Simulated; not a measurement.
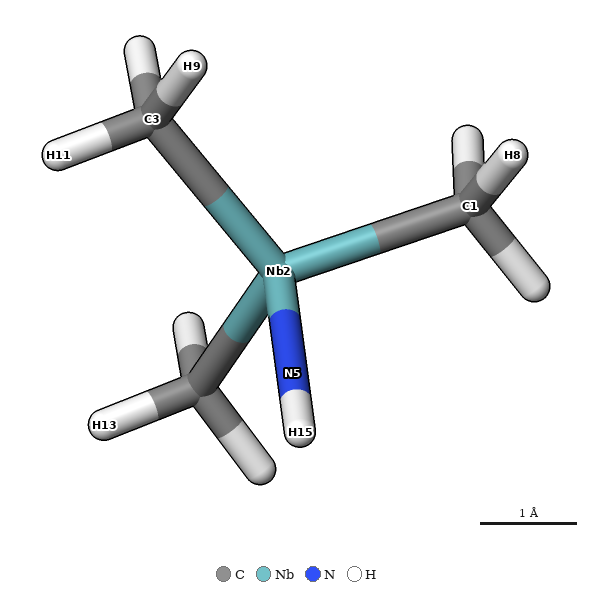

**Figure 1.** The structure as given in the input (stick view, seen at a tilt; atoms are numbered from 1 in the order of the input). Sticks mark near contacts. Bond lengths as drawn: C–H 1.09 to 1.10 Å, C–Nb 2.16 Å, H–N 1.01 Å and N–Nb 1.74 Å.

**Run report: C3H10NNb, single-point calculation**

- system: C3H10NNb
- method: RKS PBE0-D4/def2-SVP

The geometry comes from this level: PBE0-D4/def2-TZVP.

Input file:
```yaml
crystal:
  periodic: [false, false, false]
  atoms:
    - {symbol: C, position_ang: [-2.005381, 0.557101, 0.315288]}
    - {symbol: Nb, position_ang: [0.054570, 0.148889, -0.172086]}
    - {symbol: C, position_ang: [1.405939, 0.589966, 1.448677]}
    - {symbol: C, position_ang: [0.348929, -1.820342, -0.998623]}
    - {symbol: N, position_ang: [0.466554, 1.260077, -1.444508]}
    - {symbol: H, position_ang: [-2.664983, 0.393629, -0.543283]}
    - {symbol: H, position_ang: [-2.321550, -0.115516, 1.125562]}
    - {symbol: H, position_ang: [-2.148467, 1.589465, 0.650417]}
    - {symbol: H, position_ang: [1.291974, 1.619557, 1.803551]}
    - {symbol: H, position_ang: [1.193231, -0.088996, 2.287019]}
    - {symbol: H, position_ang: [2.452075, 0.455334, 1.154887]}
    - {symbol: H, position_ang: [0.093941, -2.570394, -0.236174]}
    - {symbol: H, position_ang: [1.388388, -1.980574, -1.303257]}
    - {symbol: H, position_ang: [-0.283132, -1.993444, -1.875578]}
    - {symbol: H, position_ang: [0.706012, 1.904449, -2.182691]}
basis:
  gaussian: {orbitals: def2-SVP}
hamiltonian: {xc: pbe0, dispersion: d4}
output: {orbitals: {seedname: orbitals}}
```

Launched with:
```bash
dft run in.yaml --threads 4 --pin off --events-out ev --progress --plain --max-ram 11315MiB
```

Output:
```
Functional definition: PBE0
  name "PBE0"
  cite "Adamo & Barone, J. Chem. Phys. 110, 6158 (1999) doi:10.1063/1.478522"
  cite "Perdew, Burke & Ernzerhof, Phys. Rev. Lett. 77, 3865 (1996) doi:10.1103/PhysRevLett.77.3865"
  parent pbe
  parameter a = 0.25
  parameter kappa = 0.804
  parameter beta = 0.06672455060314922
  exchange = (1 - a)*pbe_x(kappa = kappa, mu = beta*pi^2/3) + a*exact_x
  correlation = pbe_c(beta = beta)
1548 factors; their error is unknown
mean field evaluation 1: about -6285.4972 eV, gradient 9.4e1 eV
mean field evaluation 2: about -6193.5178 eV, gradient 2.1e2 eV
mean field evaluation 4: about -6304.7360 eV, gradient 1.4e1 eV
mean field evaluation 8: about -6305.1461 eV, gradient 7.8e-2 eV
mean field evaluation 16: about -6305.1393 eV, gradient 5.7e-5 eV
mean field -6305.13929994 eV, -231.7095954960 hartree, gradient 5.7e-5 eV, S^2 0.000000; 0 other end points of the search recorded, 0 dependent functions left out
reference -6305.13935862 eV, -231.7095976523 hartree; 24, 24 occupied and 113, 113 virtual orbitals, 1548 factors
Total energy: -6305.39702046 eV, -231.7190665502 hartree
```

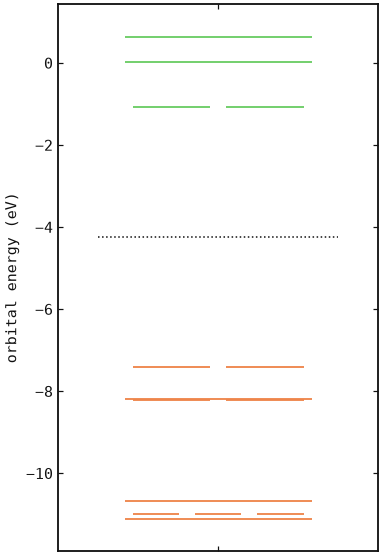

**Figure 2.** Orbital energies near the frontier; the dotted line parts filled from empty levels, and levels within 0.02 eV of each other stand side by side. Highest filled −7.40 eV, lowest empty −1.09 eV, 6.31 eV apart.

Results in brief:

```json
{"quantity": "outcome", "value": "converged"}
{"quantity": "total energy", "value": "−6305.3970 eV"}
{"quantity": "mean-field energy", "value": "−6305.1394 eV"}
{"quantity": "dispersion energy", "value": "−0.2577 eV"}
{"quantity": "SCF solution under orbital rotations", "value": "stable"}
{"quantity": "HOMO", "value": "−7.40 eV"}
{"quantity": "LUMO", "value": "−1.09 eV"}
{"quantity": "hardware", "value": "4 threads of AMD EPYC, 31 GiB of memory available, shared host"}
{"quantity": "wall time", "value": "1.7 s (CPU time 6.1 s)"}
{"quantity": "peak memory", "value": "0.35 GiB"}
```
